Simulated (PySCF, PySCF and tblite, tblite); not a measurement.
# C₈H₁₀O: conformers and averaged spectra, part 2 of 2

PySCF and tblite. Atoms count from 0.

### 6 Couplings, conformer 2: B3LYP/6-31G*+pcJ-1

Job settings and geometry (Å):

```
{"job": {"xc": "B3LYP", "basis": {"default": "6-31G*", "H": "pcJ-1"}, "nuclei": ["H", "F", "P", "Si", "B"], "kind": "j"}, "charge": 0, "multiplicity": 1}
C      3.350963     0.094801    -0.018623
C      1.949173    -0.428195     0.253785
O      1.031665     0.510462    -0.269454
C     -0.301995     0.269329    -0.150836
C     -0.861398    -0.849315     0.456649
C     -2.239319    -0.983566     0.516726
C     -3.069763    -0.018665    -0.020091
C     -2.513072     1.097245    -0.626529
C     -1.143801     1.242664    -0.692844
H      4.088146    -0.601610     0.370860
H      3.484515     1.061773     0.458458
H      3.500420     0.213683    -1.088213
H      1.793243    -0.547534     1.335381
H      1.808813    -1.404964    -0.230586
H     -0.238883    -1.619463     0.884846
H     -2.661578    -1.857423     0.991328
H     -4.141817    -0.132471     0.032167
H     -3.151677     1.858455    -1.049922
H     -0.693440     2.104041    -1.160563
```

The program printed:

```text
coarse grid: 15976 points
cycle   1  E = -386.0746661095  dE =  1.419e+00  |g| = 6.499e-01  |ddm| = 4.091e+00
cycle   2  E = -386.0158539266  dE =  5.881e-02  |g| = 8.609e-01  |ddm| = 1.419e+00
cycle   3  E = -386.1688217493  dE = -1.530e-01  |g| = 1.360e-01  |ddm| = 8.624e-01
cycle   4  E = -386.1725331184  dE = -3.711e-03  |g| = 3.720e-02  |ddm| = 1.416e-01
cycle   5  E = -386.1728237464  dE = -2.906e-04  |g| = 1.196e-02  |ddm| = 4.031e-02
cycle   6  E = -386.1728560822  dE = -3.234e-05  |g| = 4.875e-03  |ddm| = 1.644e-02
cycle   7  E = -386.1728625424  dE = -6.460e-06  |g| = 1.264e-03  |ddm| = 5.804e-03
final grid: 154592 points
cycle   8  E = -386.0997905111  dE = -5.240e-05  |g| = 7.789e-03  |ddm| = 3.797e-02
cycle   9  E = -386.0997833033  dE =  7.208e-06  |g| = 9.685e-03  |ddm| = 1.471e-02
cycle  10  E = -386.0998059629  dE = -2.266e-05  |g| = 1.485e-03  |ddm| = 8.306e-03
cycle  11  E = -386.0998064260  dE = -4.631e-07  |g| = 2.134e-04  |ddm| = 1.464e-03
cycle  12  E = -386.0998064349  dE = -8.860e-09  |g| = 7.002e-05  |ddm| = 2.300e-04
cycle  13  E = -386.0998064360  dE = -1.131e-09  |g| = 2.760e-05  |ddm| = 8.910e-05
cycle  14  E = -386.0998064362  dE = -1.842e-10  |g| = 8.120e-06  |ddm| = 3.107e-05
converged SCF energy = -386.0998064362

Indirect spin-spin couplings (Hz)
  i      j    bonds     total        FC       PSO       DSO        SD
  9 H   10 H    2    -14.118   -13.553     2.231    -2.796         -
  9 H   11 H    2    -14.113   -13.548     2.231    -2.796         -
  9 H   12 H    3      2.190     2.261     0.324    -0.395         -
  9 H   13 H    3      2.179     2.250     0.325    -0.397         -
  9 H   14 H    6      0.187     0.220     0.182    -0.215         -
  9 H   15 H    7     -0.169    -0.008     0.377    -0.539         -
  9 H   16 H    8     -0.201     0.022     0.461    -0.684         -
  9 H   17 H    7     -0.184     0.053     0.508    -0.744         -
  9 H   18 H    6     -0.158     0.088     0.590    -0.836         -
 10 H   11 H    2    -13.303   -12.807     2.122    -2.618         -
 10 H   12 H    3      4.928     5.011     0.290    -0.374         -
 10 H   13 H    3     13.647    14.583     1.886    -2.823         -
 10 H   15 H    7     -0.228    -0.009     0.475    -0.694         -
 10 H   16 H    8     -0.216     0.009     0.441    -0.666         -
 10 H   17 H    7     -0.175    -0.001     0.355    -0.530         -
 11 H   12 H    3     13.649    14.585     1.886    -2.823         -
 11 H   13 H    3      4.943     5.026     0.289    -0.372         -
 11 H   15 H    7     -0.228    -0.009     0.475    -0.694         -
 11 H   16 H    8     -0.216     0.008     0.441    -0.666         -
 11 H   17 H    7     -0.175    -0.001     0.355    -0.530         -
 12 H   13 H    2     -8.524    -8.235     1.571    -1.859         -
 12 H   14 H    5      0.510    -0.274    -1.586     2.369         -
 12 H   16 H    7     -0.381    -0.100     0.513    -0.794         -
 12 H   17 H    6     -0.344    -0.017     0.624    -0.951         -
 12 H   18 H    5     -0.406    -0.058     0.770    -1.118         -
 13 H   14 H    5      0.509    -0.274    -1.585     2.368         -
 13 H   16 H    7     -0.381    -0.100     0.513    -0.794         -
 13 H   17 H    6     -0.344    -0.017     0.624    -0.951         -
 13 H   18 H    5     -0.406    -0.058     0.769    -1.117         -
 14 H   15 H    3      9.543     9.679     0.010    -0.146         -
 14 H   17 H    5     -0.226     0.433     1.171    -1.830         -
 14 H   18 H    4      2.037     2.723     1.278    -1.965         -
 15 H   16 H    3      8.405     8.637     0.208    -0.440         -
 15 H   17 H    4      0.795     1.459     1.227    -1.890         -
 15 H   18 H    5     -0.205     0.458     1.202    -1.865         -
 16 H   17 H    3      8.228     8.444     0.234    -0.451         -
 16 H   18 H    4      0.314     0.969     1.190    -1.846         -
 17 H   18 H    3      9.403     9.609     0.150    -0.356         -
```

Run time: 42 s. Hardware: 1 thread of Arm Neoverse V1, shared host; peak memory 1.1 GiB.

Key values: HOMO -5.88 eV, LUMO 0.14 eV; dipole 1.25 D.

### 7 Boltzmann average: properties at PBE0/pcSseg-1 in chloroform

Job settings and geometry (Å):

```
{"job": {"study": "conf", "smiles": "CCOc1ccccc1", "search": {"seed": 5357, "n_embed": 90, "ff_keep": 18, "window": 3.0, "nmax": 7, "temps": [150, 200, 250, 298.15, 400], "t_ref": 298.15, "order": 0.001}, "level": {"nmr": {"xc": "PBE0", "basis": "pcSseg-1", "solvent": "chloroform"}, "j": {"xc": "B3LYP", "basis": {"default": "6-31G*", "H": "pcJ-1"}, "nuclei": ["H", "F", "P", "Si", "B"]}}, "kind": "conf"}, "charge": 0, "multiplicity": 1}
C      3.350963     0.094801    -0.018623
C      1.949173    -0.428195     0.253785
O      1.031665     0.510462    -0.269454
C     -0.301995     0.269329    -0.150836
C     -0.861398    -0.849315     0.456649
C     -2.239319    -0.983566     0.516726
C     -3.069763    -0.018665    -0.020091
C     -2.513072     1.097245    -0.626529
C     -1.143801     1.242664    -0.692844
H      4.088146    -0.601610     0.370860
H      3.484515     1.061773     0.458458
H      3.500420     0.213683    -1.088213
H      1.793243    -0.547534     1.335381
H      1.808813    -1.404964    -0.230586
H     -0.238883    -1.619463     0.884846
H     -2.661578    -1.857423     0.991328
H     -4.141817    -0.132471     0.032167
H     -3.151677     1.858455    -1.049922
H     -0.693440     2.104041    -1.160563
```

The program printed:

```text
conformer  sym    E(xTB)   E(DFT)   G(298.15 K)  weight  dipole/D
    1     C1      0.000    0.927    0.841   0.1948    1.827
    2     Cs      0.102    0.000    0.000   0.8052    1.745

mean shielding (ppm) by class
class atoms           150 K      200 K      250 K   298.15 K      400 K
  0 C  0            169.739    169.901    170.069    170.216    170.459
  1 C  1             121.64    121.694    121.751      121.8    121.881
  2 O  2             204.32    204.396    204.475    204.544    204.658
  3 C  3              20.72     20.801     20.885     20.959      21.08
  4 C  4,8            68.46     68.427     68.393     68.364     68.315
  5 C  5,7           51.686     51.684     51.682      51.68     51.677
  6 C  6             61.782     61.799     61.817     61.832     61.858
  7 H  9,10,11        30.15     30.161     30.173     30.184     30.201
  8 H  12,13         27.601     27.578     27.554     27.533     27.498
  9 H  14,18         24.507     24.507     24.507     24.507     24.507
 10 H  15,17         23.965     23.966     23.967     23.967     23.969
 11 H  16            24.403     24.405     24.407     24.409     24.412
```

Wall time 2.6 min (1 thread of Arm Neoverse V1, shared host). This counts the runs that the step sums up.

The search (ETKDG and KDG, MMFF94s, GFN2-xTB) embedded 90 structures, kept 2 distinct ones after the force field and 2 after xTB; 2 were carried on (window 3.0 kcal/mol at the search's own energies). Energies: PBE0/pcSseg-1 in chloroform with D3(BJ).

The conformers at 298 K:

| no. | group | mirror pair | ΔE xTB | ΔE DFT | ΔG | weight (%) | μ (D) | C0–C1–O2–C3 (°) | C1–O2–C3–C4 (°) | A, B, C (GHz) |
| --- | --- | --- | --- | --- | --- | --- | --- | --- | --- | --- |
| 1 | C1 | yes | 0.00 | 0.93 | 0.84 | 19.5 | 1.83 | 76 | 6 | 3.91, 1.07, 0.91 |
| 2 | Cs | no | 0.10 | 0.00 | 0.00 | 80.5 | 1.75 | 180 | 0 | 4.94, 0.92, 0.79 |

Energies in kcal/mol. ΔG holds xTB vibrations and rotation, symmetry numbers and mirror pairs.

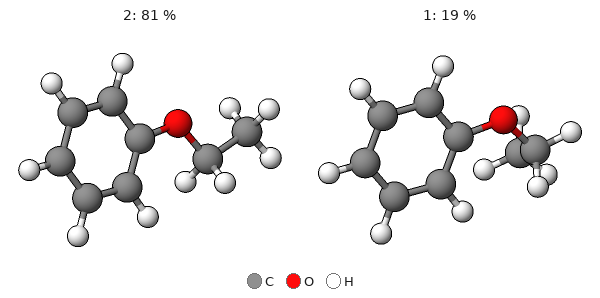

Conformers, most populated first.

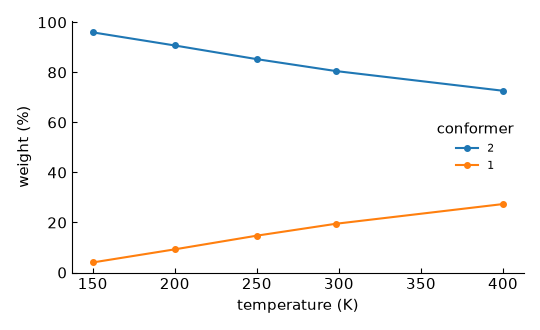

Weights against temperature.

How the weights hang on the way they are made:

| scheme | 2 | 1 | mean μ (D) |
| --- | --- | --- | --- |
| DFT free energy | 81 | 19 | 1.76 |
| DFT energy, symmetry counted | 70 | 30 | 1.77 |
| DFT energy alone | 83 | 17 | 1.76 |
| xTB energy, symmetry counted | 30 | 70 | 1.80 |
| xTB free energy | 42 | 58 | 1.79 |
| lowest conformer only | 100 | 0 | 1.75 |
| equal weights | 50 | 50 | 1.79 |

Shifts against references run at the same level (13C TMS 187.6, 1H TMS 31.70, 17O H2O 342.2 ppm of shielding), by class of atoms, at 298 K:

| atoms | environment | no. 2 | no. 1 | average | measured |
| --- | --- | --- | --- | --- | --- |
| C3 | aromatic carbon bearing oxygen | 166.9 | 165.4 | 166.6 | – |
| C5, C7 | aromatic CH | 135.9 | 135.9 | 135.9 | – |
| C6 | aromatic CH | 125.8 | 125.5 | 125.8 | – |
| C4, C8 | aromatic CH | 119.1 | 119.7 | 119.2 | – |
| C1 | sp3 CH2 bonded to O | 66.0 | 65.0 | 65.8 | 63.2 |
| C0 | methyl carbon | 18.0 | 14.9 | 17.4 | 14.9 |
| H15, H17 | hydrogen on an aromatic CH | 7.73 | 7.72 | 7.73 | – |
| H16 | hydrogen on an aromatic CH | 7.30 | 7.26 | 7.29 | – |
| H14, H18 | hydrogen on an aromatic CH | 7.19 | 7.19 | 7.19 | – |
| H12, H13 | hydrogen on an sp3 CH2 bonded to O | 4.08 | 4.52 | 4.16 | 3.98 |
| H9, H10, H11 | hydrogen on a methyl carbon | 1.56 | 1.34 | 1.51 | 1.38 |
| O2 | ether oxygen | 138.0 | 136.5 | 137.7 | – |

Measured: solution, not stated per compound (mostly CDCl3 or CCl4); Pretsch, Buehlmann, Badertscher, Structure Determination of Organic Compounds, 4th ed. (2009).

Couplings (Hz, B3LYP/6-31G*+pcJ-1; one pair named for each class), from conformers that hold 100 % of the weight:

| pair | bonds | no. 2 | no. 1 | average |
| --- | --- | --- | --- | --- |
| H9–H10 | 2 | -13.8 | -14.0 | -13.9 |
| H12–H13 | 2 | -8.5 | -12.8 | -9.4 |
| H14–H15 | 3 | 9.5 | 9.5 | 9.5 |
| H15–H16 | 3 | 8.3 | 8.3 | 8.3 |
| H9–H12 | 3 | 6.9 | 6.9 | 6.9 |
| H14–H18 | 4 | 2.0 | 2.1 | 2.0 |
| H15–H17 | 4 | 0.8 | 0.8 | 0.8 |

Effective distances for nuclear Overhauser effects, ⟨r⁻⁶⟩^(−1/6) over all pairs of two classes (Å): H15···H16 2.47; H9···H12 2.61; H12···H14 2.63; H14···H15 2.75; H9···H14 3.88.

### 8 Shieldings, conformer 1: HF/pcSseg-1 in dichloromethane

Job settings and geometry (Å):

```
{"job": {"xc": "HF", "basis": "pcSseg-1", "solvent": "dichloromethane", "kind": "nmr", "pop": false}, "charge": 0, "multiplicity": 1}
C      2.660723     0.591529    -0.398680
C      2.131294    -0.709615     0.198307
O      1.025129    -0.507095     1.052457
C     -0.206000    -0.253889     0.526115
C     -0.533777    -0.278903    -0.825059
C     -1.835744    -0.022496    -1.223772
C     -2.819892     0.261463    -0.296501
C     -2.495825     0.285553     1.051320
C     -1.204145     0.030951     1.460351
H      2.928190     1.279233     0.399634
H      1.908465     1.067546    -1.022926
H      3.542240     0.387279    -1.000294
H      2.892935    -1.156094     0.844272
H      1.886034    -1.430833    -0.591381
H      0.206842    -0.499925    -1.577908
H     -2.075948    -0.045672    -2.276967
H     -3.830461     0.461997    -0.618384
H     -3.255395     0.504721     1.787175
H     -0.934468     0.043501     2.504779
```

The program printed:

```text
final grid: 154592 points
cycle   1  E = -383.4394923188  dE =  2.625e+00  |g| = 6.270e-01  |ddm| = 3.971e+00
cycle   2  E = -383.5441928306  dE = -1.047e-01  |g| = 2.692e-01  |ddm| = 7.767e-01
cycle   3  E = -383.5587794320  dE = -1.459e-02  |g| = 9.512e-02  |ddm| = 2.741e-01
cycle   4  E = -383.5610017937  dE = -2.222e-03  |g| = 1.619e-02  |ddm| = 1.189e-01
cycle   5  E = -383.5610782075  dE = -7.641e-05  |g| = 4.050e-03  |ddm| = 2.055e-02
cycle   6  E = -383.5610863527  dE = -8.145e-06  |g| = 1.301e-03  |ddm| = 6.707e-03
cycle   7  E = -383.5610877200  dE = -1.367e-06  |g| = 5.620e-04  |ddm| = 2.711e-03
cycle   8  E = -383.5610879892  dE = -2.692e-07  |g| = 2.535e-04  |ddm| = 1.173e-03
cycle   9  E = -383.5610880702  dE = -8.104e-08  |g| = 1.102e-04  |ddm| = 6.516e-04
cycle  10  E = -383.5610880887  dE = -1.849e-08  |g| = 4.999e-05  |ddm| = 3.552e-04
cycle  11  E = -383.5610880917  dE = -2.972e-09  |g| = 1.698e-05  |ddm| = 1.552e-04
cycle  12  E = -383.5610880920  dE = -3.245e-10  |g| = 5.343e-06  |ddm| = 5.695e-05
converged SCF energy = -383.5610880920

GIAO shielding tensors (ppm)
atom      isotropic    diamagn.    paramagn.     s11        s22        s33       span
  0 C      177.969     247.380     -69.411    159.922    182.946    191.040     31.118
  1 C      134.997     241.281    -106.283    104.222    125.995    174.775     70.553
  2 O      252.437     402.618    -150.181    182.468    269.397    305.445    122.977
  3 C       27.304     252.606    -225.302    -79.680     27.624    133.969    213.650
  4 C       77.683     257.110    -179.427    -14.517     56.547    191.019    205.536
  5 C       54.390     254.341    -199.951    -66.715     42.856    187.029    253.745
  6 C       67.772     255.734    -187.962    -44.739     58.937    189.118    233.857
  7 C       53.404     255.425    -202.021    -67.322     40.818    186.715    254.037
  8 C       68.203     252.964    -184.762    -29.492     60.307    173.792    203.284
  9 H       30.772      29.876       0.896     26.342     28.593     37.382     11.040
 10 H       30.256      31.791      -1.535     24.386     31.901     34.481     10.095
 11 H       31.047      28.256       2.791     26.911     27.345     38.885     11.974
 12 H       27.814      29.109      -1.295     22.263     27.302     33.878     11.616
 13 H       27.852      30.970      -3.118     24.558     26.668     32.329      7.771
 14 H       24.916      34.024      -9.107     19.726     24.902     30.121     10.395
 15 H       24.186      30.772      -6.586     20.178     25.147     27.234      7.056
 16 H       24.782      29.711      -4.929     20.783     26.587     26.976      6.193
 17 H       24.176      29.689      -5.513     20.304     25.350     26.875      6.571
 18 H       24.661      32.188      -7.527     19.926     25.094     28.963      9.037
```

Wall time 17 s (1 thread of Arm Neoverse V1, shared host); peak memory 1 GiB.

This run: HOMO -8.60 eV, LUMO 3.39 eV; dipole 1.94 D.

### 9 Shieldings, conformer 2: HF/pcSseg-1 in dichloromethane

Job settings and geometry (Å):

```
{"job": {"xc": "HF", "basis": "pcSseg-1", "solvent": "dichloromethane", "kind": "nmr", "pop": false}, "charge": 0, "multiplicity": 1}
C      3.350963     0.094801    -0.018623
C      1.949173    -0.428195     0.253785
O      1.031665     0.510462    -0.269454
C     -0.301995     0.269329    -0.150836
C     -0.861398    -0.849315     0.456649
C     -2.239319    -0.983566     0.516726
C     -3.069763    -0.018665    -0.020091
C     -2.513072     1.097245    -0.626529
C     -1.143801     1.242664    -0.692844
H      4.088146    -0.601610     0.370860
H      3.484515     1.061773     0.458458
H      3.500420     0.213683    -1.088213
H      1.793243    -0.547534     1.335381
H      1.808813    -1.404964    -0.230586
H     -0.238883    -1.619463     0.884846
H     -2.661578    -1.857423     0.991328
H     -4.141817    -0.132471     0.032167
H     -3.151677     1.858455    -1.049922
H     -0.693440     2.104041    -1.160563
```

The program printed:

```text
final grid: 154592 points
cycle   1  E = -383.4431496236  dE =  2.624e+00  |g| = 6.254e-01  |ddm| = 3.970e+00
cycle   2  E = -383.5478156952  dE = -1.047e-01  |g| = 2.656e-01  |ddm| = 7.682e-01
cycle   3  E = -383.5620167445  dE = -1.420e-02  |g| = 9.475e-02  |ddm| = 2.699e-01
cycle   4  E = -383.5641990123  dE = -2.182e-03  |g| = 1.655e-02  |ddm| = 1.163e-01
cycle   5  E = -383.5642779174  dE = -7.891e-05  |g| = 3.994e-03  |ddm| = 2.065e-02
cycle   6  E = -383.5642860142  dE = -8.097e-06  |g| = 1.303e-03  |ddm| = 6.636e-03
cycle   7  E = -383.5642873695  dE = -1.355e-06  |g| = 5.628e-04  |ddm| = 2.606e-03
cycle   8  E = -383.5642876509  dE = -2.815e-07  |g| = 2.595e-04  |ddm| = 1.200e-03
cycle   9  E = -383.5642877342  dE = -8.322e-08  |g| = 1.125e-04  |ddm| = 6.521e-04
cycle  10  E = -383.5642877538  dE = -1.960e-08  |g| = 4.922e-05  |ddm| = 3.700e-04
cycle  11  E = -383.5642877566  dE = -2.879e-09  |g| = 1.708e-05  |ddm| = 1.529e-04
cycle  12  E = -383.5642877570  dE = -3.100e-10  |g| = 5.336e-06  |ddm| = 5.535e-05
converged SCF energy = -383.5642877570

GIAO shielding tensors (ppm)
atom      isotropic    diamagn.    paramagn.     s11        s22        s33       span
  0 C      175.392     243.097     -67.705    160.392    175.016    190.767     30.376
  1 C      133.932     244.794    -110.862    110.736    121.364    169.695     58.959
  2 O      249.701     404.322    -154.621    170.757    274.305    304.041    133.284
  3 C       25.704     251.838    -226.134    -78.361     22.760    132.714    211.074
  4 C       78.299     257.087    -178.788    -15.534     61.094    189.337    204.871
  5 C       54.015     254.580    -200.565    -67.196     42.277    186.965    254.162
  6 C       67.513     255.998    -188.486    -45.668     59.062    189.145    234.813
  7 C       53.710     255.421    -201.711    -66.764     41.062    186.831    253.595
  8 C       69.099     252.740    -183.642    -27.440     60.571    174.165    201.605
  9 H       30.718      26.926       3.792     26.034     27.842     38.280     12.246
 10 H       30.397      28.883       1.514     26.194     28.490     36.508     10.315
 11 H       30.397      28.882       1.515     26.194     28.487     36.509     10.315
 12 H       28.233      32.292      -4.060     22.920     29.041     32.736      9.816
 13 H       28.233      32.291      -4.058     22.924     29.039     32.736      9.812
 14 H       24.933      34.194      -9.261     19.568     25.206     30.026     10.457
 15 H       24.161      30.505      -6.344     20.147     25.173     27.164      7.017
 16 H       24.753      29.461      -4.708     20.739     26.582     26.940      6.200
 17 H       24.170      29.789      -5.620     20.252     25.333     26.925      6.673
 18 H       24.627      32.592      -7.965     19.809     25.079     28.992      9.182
```

It took 17 s on 1 thread of Arm Neoverse V1, shared host; peak memory 1 GiB.

This run: HOMO -8.63 eV, LUMO 3.39 eV; dipole 1.85 D.

### 10 Boltzmann average: properties at HF/pcSseg-1 in dichloromethane

The job, as its differences from that of step 7:

```diff
@@ -1,2 +1,2 @@
-{"job": {"study": "conf", "smiles": "CCOc1ccccc1", "search": {"seed": 5357, "n_embed": 90, "ff_keep": 18, "window": 3.0, "nmax": 7, "temps": [150, 200, 250, 298.15, 400], "t_ref": 298.15, "order": 0.001}, "level": {"nmr": {"xc": "PBE0", "basis": "pcSseg-1", "solvent": "chloroform"}, "j": {"xc": "B3LYP", "basis": {"default": "6-31G*", "H": "pcJ-1"}, "nuclei": ["H", "F", "P", "Si", "B"]}}, "kind": "conf"}, "charge": 0, "multiplicity": 1}
+{"job": {"study": "conf", "smiles": "CCOc1ccccc1", "search": {"seed": 5357, "n_embed": 90, "ff_keep": 18, "window": 3.0, "nmax": 7, "temps": [150, 200, 250, 298.15, 400], "t_ref": 298.15, "order": 0.001}, "level": {"nmr": {"xc": "HF", "basis": "pcSseg-1", "solvent": "dichloromethane"}, "change": "HF/pcSseg-1; solvent dichloromethane", "top": 4}, "kind": "conf"}, "charge": 0, "multiplicity": 1}
 C      3.350963     0.094801    -0.018623
```

The program printed:

```text
conformer  sym    E(xTB)   E(DFT)   G(298.15 K)  weight  dipole/D
    1     C1      0.000    1.126    1.041   0.1472    1.941
    2     Cs      0.102    0.000    0.000   0.8528    1.853

mean shielding (ppm) by class
class atoms           150 K      200 K      250 K   298.15 K      400 K
  0 C  0            175.446    175.541    175.659    175.771    175.976
  1 C  1            133.954    133.994    134.042    134.089    134.173
  2 O  2            249.758     249.86    249.984    250.104    250.321
  3 C  3             25.738     25.797      25.87      25.94     26.067
  4 C  4,8           73.683     73.655      73.62     73.587     73.527
  5 C  5,7           53.863     53.864     53.866     53.868      53.87
  6 C  6             67.518     67.528      67.54     67.551     67.571
  7 H  9,10,11       30.508     30.515     30.524     30.532     30.547
  8 H  12,13         28.224     28.209     28.191     28.174     28.142
  9 H  14,18          24.78      24.78     24.781     24.781     24.782
 10 H  15,17         24.166     24.166     24.167     24.168     24.169
 11 H  16            24.754     24.755     24.756     24.758      24.76
```

Run time: 35 s. Hardware: 1 thread of Arm Neoverse V1, shared host. This counts the runs that the step sums up.

Against the first level, at 298 K (shieldings, ppm; largest changes first):

| atoms | PBE0/pcSseg-1 in chloroform | HF/pcSseg-1 in dichloromethane | change |
| --- | --- | --- | --- |
| O2 | 204.5 | 250.1 | +45.6 |
| C1 | 121.8 | 134.1 | +12.3 |
| C6 | 61.8 | 67.6 | +5.7 |
| C0 | 170.2 | 175.8 | +5.6 |
| C4, C8 | 68.4 | 73.6 | +5.2 |
| C3 | 21.0 | 25.9 | +5.0 |
| C5, C7 | 51.7 | 53.9 | +2.2 |
| H12, H13 | 27.53 | 28.17 | +0.64 |
| H16 | 24.41 | 24.76 | +0.35 |
| H9, H10, H11 | 30.18 | 30.53 | +0.35 |

Weights: from PBE0/pcSseg-1 in chloroform energies 1: 19 %, 2: 81 %; from HF/pcSseg-1 in dichloromethane energies 1: 15 %, 2: 85 % (with a dispersion term where the level has one and the same thermal terms, so they don't follow from the SCF energies alone). Times: 2.6 min and 35 s.

### 11 What came out

This closing draws on all 2 parts.

```
                                         quantity                                                value
                                       conformers  2; the first in weight is no. 2 (Cs), 81 % at 298 K
                          root-mean-square dipole                                               1.76 D
averaged 13C shifts (PBE0/pcSseg-1 in chloroform)           166.6, 135.9, 125.8, 119.2, 65.8, 17.4 ppm
 averaged 1H shifts (PBE0/pcSseg-1 in chloroform)                     7.73, 7.29, 7.19, 4.16, 1.51 ppm
```

What this shows: At 298 K conformer 2 holds 81 % of the ensemble (96 % at 150 K, 73 % at 400 K). xTB puts no. 1 lowest, DFT no. 2. Among conformers over 5 %, H12, H13 differ by 0.44 ppm, while the average moves by 0.10 ppm from 150 to 400 K. Against 2 measured 13C shifts the average misses by 2.5 ppm, the leading conformer alone by 2.9 ppm. Against 2 measured 1H shifts the average misses by 0.16 ppm, the leading conformer alone by 0.14 ppm. Vibration is missing from the shifts, so part of that gap is not the functional's. Going from PBE0/pcSseg-1 in chloroform to HF/pcSseg-1 in dichloromethane moves O2 most, by 45.6 ppm of raw shielding; the energies behind both averages, dispersion terms included where typed, rank the same conformer first.
